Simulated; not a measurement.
Below: the C_V, S against temperature of Mg2Ge, space group Fm-3m.

Method: DFT PBE, scalar-relativistic, plane waves, PAW. Settings: cutoff 420 eV, 12×12×12 k-mesh, Gaussian occupations, smearing width 0.01 eV, 4×4×4 q-mesh. The program's warnings: phonon interpolation lacks quadrupole term.

The database entry behind the starting cell differs from later determinations by our own check (0.1 to 0.3 % short, probably kX units), so it need not match the best structure at ambient conditions.

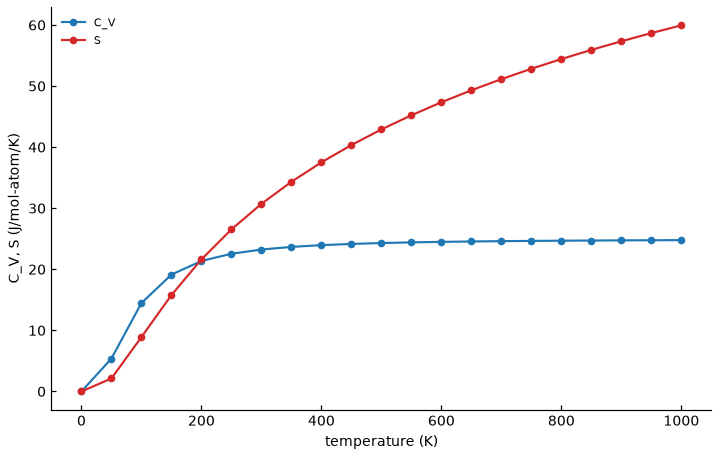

C_V, S, plotted against temperature.

**Question.** Describe the result.

At high temperature every mode holds k_B, so the heat capacity tends to 3R = 24.94 J/(mol K) a mole of atoms; it reaches 24.78 at 1000 K. The C_V, S is 23.2 J/mol-atom/K at 300 K (C_V); 30.7 J/mol-atom/K at 300 K (S).

C_V, S against temperature; values in J/mol-atom/K:

```
temperature (K)   C_V     S
              0     0     0
             50  5.40  2.13
            100  14.5  8.91
            150  19.1  15.8
            200  21.4  21.6
            250  22.6  26.5
            300  23.2  30.7
            350  23.7  34.3
            400  24.0  37.5
            450  24.2  40.4
            500  24.3  42.9
            550  24.4  45.2
            600  24.5  47.4
            650  24.6  49.3
            700  24.6  51.1
            750  24.7  52.8
            800  24.7  54.4
            850  24.7  55.9
            900  24.7  57.3
            950  24.8  58.7
           1000  24.8  60.0
```

Wall times in the study that this comes from, which may hold more runs than are used here (PBE, Mg2Ge, 3 atoms, cutoff 420 eV), all on 4 threads of Arm Neoverse N1, shared host:

| run | k-mesh | q-mesh | runs | wall time |
| --- | --- | --- | --- | --- |
| SCF | 6×6×6 | – | 1 | 0.75 s |
| cell relaxation | 10×10×10 | – | 1 | 7 s |
| cell relaxation | 12×12×12 | – | 1 | 5 s |
| DFPT phonons | 12×12×12 | 4×4×4 | 6 | 16 to 18 min each |
| SCF | 12×12×12 | – | 5 | 2.2 to 3.1 s each |

[Logs are printed without paths, hosts, clocks, repeated set-up lines and the standing remarks that a program may print on its own settings, such as how far it seeks lower states.]

[Hosts, paths, dates, database ids (printed as entryN), source tags and the programs' standing remarks are cut or masked in the printed files.]

[A step with changed settings may run another functional than the one named; its input shows which.]

[Pressures of single members of a volume series are the stress at the run's cutoff; with an incomplete basis they can lie off −dE/dV of the same runs, and they are not shown converged.]
